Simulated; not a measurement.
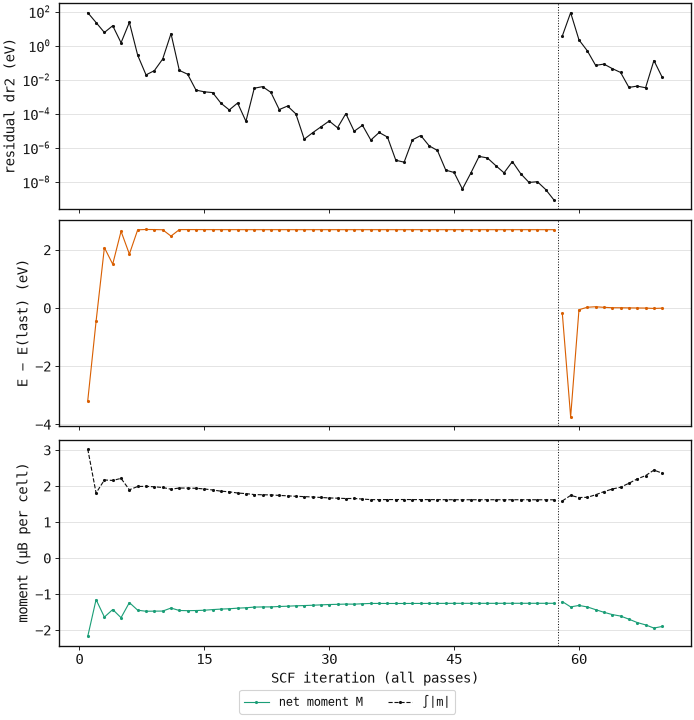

Plot: SCF iterations of a calculation: density residual dr2, Harris–Foulkes energy less its last value, magnetic moments. V3Te8Mo (P1, 12 atoms in the cell); DFT PBE, scalar-relativistic, plane waves, PAW; cutoff 420 eV, 6×6×4 k-mesh, Gaussian smearing of 0.2 eV, collinear spins. Each stretch between dotted lines is the SCF of one geometry step of a relaxation. dr2 is the charge part; the magnetisation has a residual of its own.

It was still iterating, at step 70, when the time limit ended it. There are 2 passes, of 57 and 13 iterations. In pass 2, the residual wanders between about 3 × 10⁻³ and 0.14 over the last 7 steps, with no lasting fall. The program keeps the magnetisation out of the quasi-Newton mixer until iteration 10 and then restarts the mixer with it. The residual starts near 90 and ends near 0.01 eV. The net moment doesn't settle. Over the last points it still swings between −1.9 and −1.6 μB per cell.

Timing: the PBE cell relaxation behind this (12 atoms in its input) was stopped at its time limit after 9.3 min of wall time on 4 threads of Intel Xeon 6975P-C (Granite Rapids), with a peak memory of 4 GiB. The host was shared, so the time is rough. The program was a development build.
